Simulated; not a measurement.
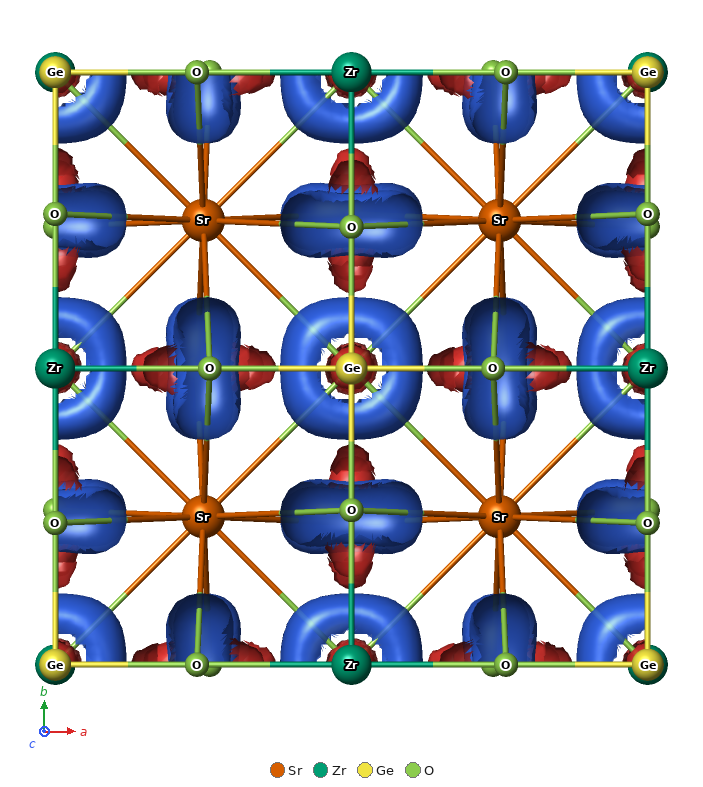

Figure 1: Sr₂ZrGeO₆. Density of the crystal less the densities of its Sr sublattice and of the rest (Zr, Ge and O), each computed alone with the atoms in place (the rest with spin, the Sr sublattice without): blue surfaces at +0.03 and red ones at −0.03 e/Å³, in the conventional cell seen along the c axis (the regions close to the nuclei are left out). Cores are masked to 1.0 Å (Sr), 1.0 Å (Zr), 0.8 Å (Ge) and 0.6 Å (O).

Space group Fm-3m. The cell comes from a database of computed structures, not from a measurement.

Computed with an electronic-structure code, DFT PBE, scalar-relativistic, plane waves, PAW.

Core electrons are frozen (PAW), so the fields are smoothed inside the atomic spheres.

```cif
data_structure
_symmetry_space_group_name_H-M 'P 1'
_symmetry_Int_Tables_number 1
_cell_length_a 8.0257
_cell_length_b 8.0257
_cell_length_c 8.0257
_cell_angle_alpha 90.000
_cell_angle_beta 90.000
_cell_angle_gamma 90.000
_cell_volume 516.95
loop_
_atom_site_label
_atom_site_type_symbol
_atom_site_fract_x
_atom_site_fract_y
_atom_site_fract_z
_atom_site_occupancy
Sr1 Sr 0.25000 0.25000 0.25000 1
Sr2 Sr 0.75000 0.75000 0.25000 1
Sr3 Sr 0.75000 0.25000 0.75000 1
Sr4 Sr 0.25000 0.75000 0.75000 1
Sr5 Sr 0.75000 0.25000 0.25000 1
Sr6 Sr 0.25000 0.75000 0.25000 1
Sr7 Sr 0.25000 0.25000 0.75000 1
Sr8 Sr 0.75000 0.75000 0.75000 1
Zr1 Zr 0.50000 0.00000 0.00000 1
Zr2 Zr 0.00000 0.50000 0.00000 1
Zr3 Zr 0.00000 0.00000 0.50000 1
Zr4 Zr 0.50000 0.50000 0.50000 1
Ge1 Ge 0.00000 0.00000 0.00000 1
Ge2 Ge 0.50000 0.50000 0.00000 1
Ge3 Ge 0.50000 0.00000 0.50000 1
Ge4 Ge 0.00000 0.50000 0.50000 1
O1 O 0.23916 0.00000 0.00000 1
O2 O 0.73916 0.50000 0.00000 1
O3 O 0.73916 0.00000 0.50000 1
O4 O 0.23916 0.50000 0.50000 1
O5 O 0.76084 0.00000 0.00000 1
O6 O 0.26084 0.50000 0.00000 1
O7 O 0.26084 0.00000 0.50000 1
O8 O 0.76084 0.50000 0.50000 1
O9 O 0.00000 0.23916 0.00000 1
O10 O 0.50000 0.73916 0.00000 1
O11 O 0.50000 0.23916 0.50000 1
O12 O 0.00000 0.73916 0.50000 1
O13 O 0.50000 0.26084 0.00000 1
O14 O 0.00000 0.76084 0.00000 1
O15 O 0.00000 0.26084 0.50000 1
O16 O 0.50000 0.76084 0.50000 1
O17 O 0.00000 0.00000 0.23916 1
O18 O 0.50000 0.50000 0.23916 1
O19 O 0.50000 0.00000 0.73916 1
O20 O 0.00000 0.50000 0.73916 1
O21 O 0.50000 0.00000 0.26084 1
O22 O 0.00000 0.50000 0.26084 1
O23 O 0.00000 0.00000 0.76084 1
O24 O 0.50000 0.50000 0.76084 1
```

> What does the difference density show?

Over the whole cell, outside the masked cores, the largest gain lies at the edge of the masked core of O, and the largest loss lies at the edge of the masked core of O.
About 0.5 e is rearranged for each Sr atom.
By Bader's partition Sr carries +1.59 e, so it gives electrons to the rest.

> What is E(crystal) − E(Sr sublattice) − E(rest) for each Sr atom?

E(crystal) − E(Sr sublattice) − E(rest) is −9.4 eV for each Sr atom (negative: bound). The references are the frozen sublattices, not the elements, so this isn't a formation energy. A moment in a sublattice run without spin would make it less negative.

Run times: 63 s (whole crystal), 64 s (the rest) and 6.6 s (sublattice Sr), on 2 threads of Intel(R) Xeon(R) Processor @ 2.50GHz (Skylake/Cascade Lake), on a shared host.
